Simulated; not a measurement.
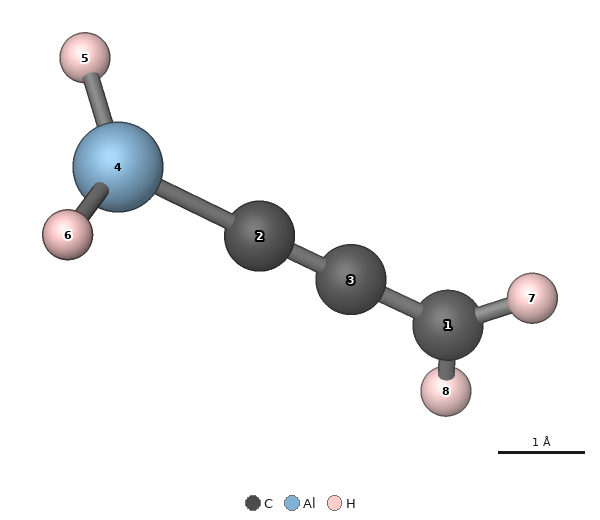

Figure 1. The structure as given in the input (ball-and-stick view, seen at a tilt; atoms are numbered from 1 in the order of the input). Sticks mark near contacts.

## Geometry relaxation of C3H4Al (charge +1)

System: C3H4Al, charge +1.
Method: RKS PBE0-D4/def2-TZVP.

Figures and captions count atoms from 1; the log counts them from 0 in places.

## Input file
```yaml
crystal:
  periodic: [false, false, false]
  atoms:
    - {symbol: C, position_ang: [0.013210, -2.107473, -0.194054]}
    - {symbol: C, position_ang: [0.012098, 0.495392, 0.057068]}
    - {symbol: C, position_ang: [0.015264, -0.767321, -0.062803]}
    - {symbol: Al, position_ang: [-0.014222, 2.455187, 0.227033]}
    - {symbol: H, position_ang: [-1.214001, 3.073906, -0.606307]}
    - {symbol: H, position_ang: [1.156932, 2.991498, 1.150759]}
    - {symbol: H, position_ang: [0.577394, -2.602559, -1.009533]}
    - {symbol: H, position_ang: [-0.553394, -2.749595, 0.509558]}
basis:
  gaussian: {orbitals: def2-TZVP}
total_charge: 1
hamiltonian: {xc: pbe0, dispersion: d4}
relax: {f_tol: 0.005, max_steps: 200}
```

Launch command:
```bash
dft run in.yaml --threads 2 --pin off --events-out ev --progress --plain --max-ram 4352MiB
```

## Output
```
Functional definition: PBE0
  name "PBE0"
  cite "Adamo & Barone, J. Chem. Phys. 110, 6158 (1999) doi:10.1063/1.478522"
  cite "Perdew, Burke & Ernzerhof, Phys. Rev. Lett. 77, 3865 (1996) doi:10.1103/PhysRevLett.77.3865"
  parent pbe
  parameter a = 0.25
  parameter kappa = 0.804
  parameter beta = 0.06672455060314922
  exchange = (1 - a)*pbe_x(kappa = kappa, mu = beta*pi^2/3) + a*exact_x
  correlation = pbe_c(beta = beta)
995 factors; their error is unknown
mean field evaluation 1: about -9718.9676 eV, gradient 9.0e1 eV
mean field evaluation 2: about -9242.6421 eV, gradient 2.7e2 eV
mean field evaluation 4: about -9747.0078 eV, gradient 5.5e1 eV
mean field evaluation 8: about -9755.9645 eV, gradient 4.7e-1 eV
mean field evaluation 16: about -9755.9776 eV, gradient 1.3e-4 eV
mean field -9755.97763753 eV, -358.5255653399 hartree, gradient 9.9e-6 eV, S^2 0.000000; 0 other end points of the search recorded, 0 dependent functions left out
the calculation of the forces begins
reference -9755.97767260 eV, -358.5255666290 hartree; 17, 17 occupied and 137, 137 virtual orbitals, 995 factors
relax step   1: F+E_penalty+E_count = -9756.06910580 eV  Δ(F+E_penalty+E_count) = +0.000e0 eV  max|allowed force component| = 1.840e0 eV/Å  Δτ_max = 0.0000 Å  (31 SCF iters, accepted)
these checks for a lower state are left out or cut short: starts, cluster_reference, orbital_swaps, neighbouring_geometries, increment
995 factors; their error is unknown
mean field -9756.02323693 eV, -358.5272410871 hartree, gradient 1.6e-5 eV, S^2 0.000000; 0 other end points of the search recorded, 0 dependent functions left out
the calculation of the forces begins
reference -9756.02327187 eV, -358.5272423711 hartree; 17, 17 occupied and 137, 137 virtual orbitals, 995 factors
relax step   2: F+E_penalty+E_count = -9756.11528424 eV  Δ(F+E_penalty+E_count) = -4.618e-2 eV  max|allowed force component| = 2.405e-1 eV/Å  Δτ_max = 0.0407 Å  (34 SCF iters, accepted)
these checks for a lower state are left out or cut short: starts, cluster_reference, orbital_swaps, neighbouring_geometries, increment
995 factors; their error is unknown
mean field evaluation 32: about -9755.8673 eV, gradient 1.2e-5 eV
mean field -9755.86733688 eV, -358.5215118660 hartree, gradient 1.2e-5 eV, S^2 0.000000; 0 other end points of the search recorded, 0 dependent functions left out
the calculation of the forces begins
reference -9755.86737211 eV, -358.5215131606 hartree; 17, 17 occupied and 137, 137 virtual orbitals, 995 factors
relax step   3: F+E_penalty+E_count = -9755.95953218 eV  Δ(F+E_penalty+E_count) = +1.558e-1 eV  max|allowed force component| = 1.663e0 eV/Å  Δτ_max = 0.1200 Å  (32 SCF iters, rejected (line search))
these checks for a lower state are left out or cut short: starts, cluster_reference, orbital_swaps, neighbouring_geometries, increment
995 factors; their error is unknown
mean field -9756.02505364 eV, -358.5273078500 hartree, gradient 1.3e-5 eV, S^2 0.000000; 0 other end points of the search recorded, 0 dependent functions left out
the calculation of the forces begins
reference -9756.02508856 eV, -358.5273091333 hartree; 17, 17 occupied and 137, 137 virtual orbitals, 995 factors
relax step   4: F+E_penalty+E_count = -9756.11711688 eV  Δ(F+E_penalty+E_count) = -1.833e-3 eV  max|allowed force component| = 8.527e-2 eV/Å  Δτ_max = 0.0191 Å  (33 SCF iters, accepted)
these checks for a lower state are left out or cut short: starts, cluster_reference, orbital_swaps, neighbouring_geometries, increment
995 factors; their error is unknown
mean field -9756.02522721 eV, -358.5273142284 hartree, gradient 1.3e-5 eV, S^2 0.000000; 0 other end points of the search recorded, 0 dependent functions left out
the calculation of the forces begins
reference -9756.02526214 eV, -358.5273155121 hartree; 17, 17 occupied and 137, 137 virtual orbitals, 995 factors
relax step   5: F+E_penalty+E_count = -9756.11728983 eV  Δ(F+E_penalty+E_count) = -1.729e-4 eV  max|allowed force component| = 1.369e-2 eV/Å  Δτ_max = 0.0070 Å  (34 SCF iters, accepted)
these checks for a lower state are left out or cut short: starts, cluster_reference, orbital_swaps, neighbouring_geometries, increment
995 factors; their error is unknown
mean field -9756.02524731 eV, -358.5273149672 hartree, gradient 1.3e-5 eV, S^2 0.000000; 0 other end points of the search recorded, 0 dependent functions left out
the calculation of the forces begins
reference -9756.02528224 eV, -358.5273162510 hartree; 17, 17 occupied and 137, 137 virtual orbitals, 995 factors
relax step   6: F+E_penalty+E_count = -9756.11730332 eV  Δ(F+E_penalty+E_count) = -1.350e-5 eV  max|allowed force component| = 8.750e-4 eV/Å  Δτ_max = 0.0035 Å  (35 SCF iters, accepted)
995 factors; their error is unknown
mean field evaluation 64: about -9748.1075 eV, gradient 5.0e1 eV
```

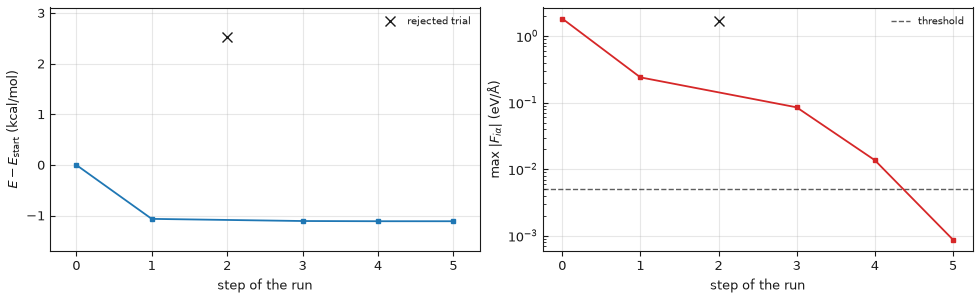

Figure 2. Progress of the relaxation, step by step (the first geometry is step 0 here and step 1 in the log).

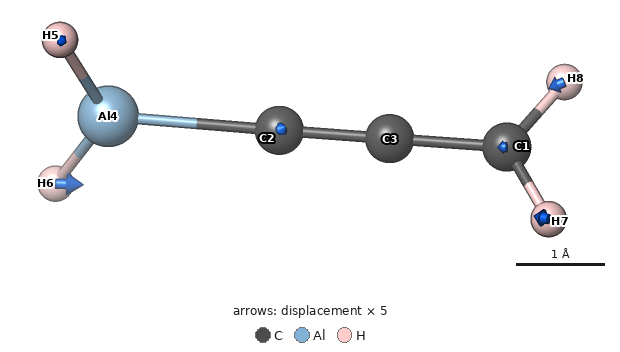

Figure 3. The starting structure with the displacements as blue arrows, magnified 5 times (ball-and-stick view, seen at a tilt). The two geometries are laid on each other by the best rigid fit. The largest move after the best rigid fit is that of H6, 0.067 Å. By element the largest moves are H 0.067 Å, C 0.024 Å, Al 0.009 Å. Among the contacts that change: C2–C3 1.268 → 1.247 Å, Al4–H5 1.586 → 1.566 Å, C1–H7 1.108 → 1.089 Å, C1–C3 1.347 → 1.330 Å. Among the angles that change: H5–Al4–H6 137.1° → 139.4°. Over 5 geometry steps the energy falls by 1.11 kcal/mol. The largest force component goes from 1.8 to 0.00088 eV/Å. The line search rejected the trial step at point 2 (counted from 0) and went back. (Atoms are counted from 1 in the order of the input.)

```
mean field -9756.02524731 eV, -358.5273149672 hartree, gradient 1.3e-5 eV, S^2 0.000000; 1 other end points of the search recorded, 0 dependent functions left out
the calculation of the forces begins
reference -9756.02528224 eV, -358.5273162510 hartree; 17, 17 occupied and 137, 137 virtual orbitals, 995 factors
Total energy: -9756.11733826 eV, -358.5306992471 hartree
Atom 0 at     0.017217    -2.085049    -0.188887 Å, force     0.000160    -0.000486    -0.000074 eV/Å
Atom 1 at    -0.002682     0.480781     0.044562 Å, force    -0.000191     0.000875    -0.000100 eV/Å
Atom 2 at     0.007208    -0.760745    -0.068218 Å, force    -0.000215    -0.000336    -0.000010 eV/Å
Atom 3 at    -0.020233     2.450667     0.222119 Å, force    -0.000000    -0.000200    -0.000018 eV/Å
Atom 4 at    -1.205270     3.058850    -0.601120 Å, force     0.000269     0.000283     0.000195 eV/Å
Atom 5 at     1.154265     2.925525     1.142324 Å, force    -0.000229    -0.000223    -0.000164 eV/Å
Atom 6 at     0.578553    -2.568092    -0.987801 Å, force    -0.000105    -0.000025     0.000296 eV/Å
Atom 7 at    -0.535778    -2.712903     0.508743 Å, force     0.000311     0.000114    -0.000126 eV/Å
Dipole moment:     0.005421    -0.669781    -0.060770 e Å
```

## Trajectory as extended XYZ (Å, eV, eV/Å), 6 frames, from step=1 to step=6
```
8
Properties=species:S:1:pos:R:3:forces:R:3 step=1 energy=-9756.06911
C     0.0132   -2.1075   -0.1941    0.0007   0.2879   0.0286
C     0.0121    0.4954    0.0571    0.0061  -1.8400  -0.1736
C     0.0153   -0.7673   -0.0628   -0.0080   0.7359   0.0652
Al   -0.0142    2.4552    0.2270   -0.0138   0.3679   0.0253
H    -1.2140    3.0739   -0.6063    0.1953  -0.1459   0.1313
H     1.1569    2.9915    1.1508   -0.1841  -0.1387  -0.1505
H     0.5774   -2.6026   -1.0095   -0.3033   0.3267   0.4469
H    -0.5534   -2.7496    0.5096    0.3072   0.4061  -0.3733
8
Properties=species:S:1:pos:R:3:forces:R:3 step=2 energy=-9756.11528
C     0.0102   -2.0856   -0.1942    0.0585  -0.0113   0.0425
C     0.0104    0.4838    0.0546   -0.0026  -0.2405  -0.0253
C     0.0128   -0.7592   -0.0639   -0.0167  -0.0121  -0.0136
Al   -0.0150    2.4475    0.2257   -0.0017   0.1108   0.0094
H    -1.2075    3.0397   -0.6048    0.0291  -0.0184   0.0199
H     1.1526    2.9517    1.1436   -0.0276  -0.0222  -0.0227
H     0.5743   -2.5717   -0.9961   -0.1046   0.0857   0.1091
H    -0.5444   -2.7172    0.5067    0.0656   0.1079  -0.1194
8
Properties=species:S:1:pos:R:3:forces:R:3 step=3 energy=-9755.95953 accepted=F
C     0.1064   -2.0860   -0.1226   -1.6628  -0.4166  -1.2781
C     0.0281    0.4778    0.0672    0.0411   0.3310   0.0626
C     0.0662   -0.7617   -0.0244    0.4255  -0.2749   0.2901
Al   -0.0256    2.4471    0.2178   -0.0429  -0.0239  -0.0342
H    -1.2177    3.0231   -0.6140   -0.0217   0.0236  -0.0138
H     1.1380    2.9474    1.1324    0.0435   0.0176   0.0341
H     0.5056   -2.5569   -1.0401    0.4287   0.1482   0.7114
H    -0.6077   -2.7017    0.4553    0.7886   0.1950   0.2279
8
Properties=species:S:1:pos:R:3:forces:R:3 step=4 energy=-9756.11712
C     0.0157   -2.0862   -0.1901    0.0015   0.0853   0.0092
C     0.0032    0.4803    0.0489   -0.0019  -0.0384  -0.0052
C     0.0109   -0.7616   -0.0655   -0.0015   0.0118   0.0002
Al   -0.0186    2.4501    0.2233    0.0014  -0.0025   0.0008
H    -1.2063    3.0486   -0.6030   -0.0019   0.0040  -0.0011
H     1.1532    2.9326    1.1423    0.0017   0.0020   0.0014
H     0.5759   -2.5648   -0.9920   -0.0034  -0.0316   0.0023
H    -0.5407   -2.7100    0.5078    0.0042  -0.0305  -0.0078
8
Properties=species:S:1:pos:R:3:forces:R:3 step=5 energy=-9756.11729
C     0.0168   -2.0851   -0.1892    0.0013   0.0109   0.0020
C    -0.0013    0.4807    0.0456    0.0034   0.0063   0.0031
C     0.0085   -0.7607   -0.0672   -0.0032  -0.0137  -0.0038
Al   -0.0196    2.4504    0.2226   -0.0022   0.0014  -0.0014
H    -1.2055    3.0554   -0.6018    0.0005   0.0019   0.0005
H     1.1540    2.9278    1.1425    0.0001  -0.0004   0.0000
H     0.5776   -2.5673   -0.9891   -0.0037  -0.0036   0.0049
H    -0.5371   -2.7122    0.5084    0.0039  -0.0027  -0.0053
8
Properties=species:S:1:pos:R:3:forces:R:3 step=6 energy=-9756.11730
C     0.0172   -2.0850   -0.1889    0.0002  -0.0005  -0.0001
C    -0.0027    0.4808    0.0446   -0.0002   0.0009  -0.0001
C     0.0072   -0.7607   -0.0682   -0.0002  -0.0003   0.0000
Al   -0.0202    2.4507    0.2221    0.0000  -0.0002   0.0000
H    -1.2053    3.0589   -0.6011    0.0003   0.0003   0.0002
H     1.1543    2.9255    1.1423   -0.0002  -0.0002  -0.0002
H     0.5786   -2.5681   -0.9878   -0.0001   0.0000   0.0003
H    -0.5358   -2.7129    0.5087    0.0003   0.0001  -0.0001
```

## Results in brief

```json
{"quantity": "outcome", "value": "converged"}
{"quantity": "total energy", "value": "−9756.1173 eV"}
{"quantity": "mean-field energy", "value": "−9756.0253 eV"}
{"quantity": "dispersion energy", "value": "−0.0921 eV"}
{"quantity": "SCF solution under orbital rotations", "value": "stable"}
{"quantity": "largest force (length of the vector) at the end", "value": "0.001 eV/Å"}
{"quantity": "hardware", "value": "2 threads of Arm Neoverse V1, 23 GiB of memory available, shared host"}
{"quantity": "wall time", "value": "19 s (CPU time 36 s)"}
{"quantity": "peak memory", "value": "0.29 GiB"}
```
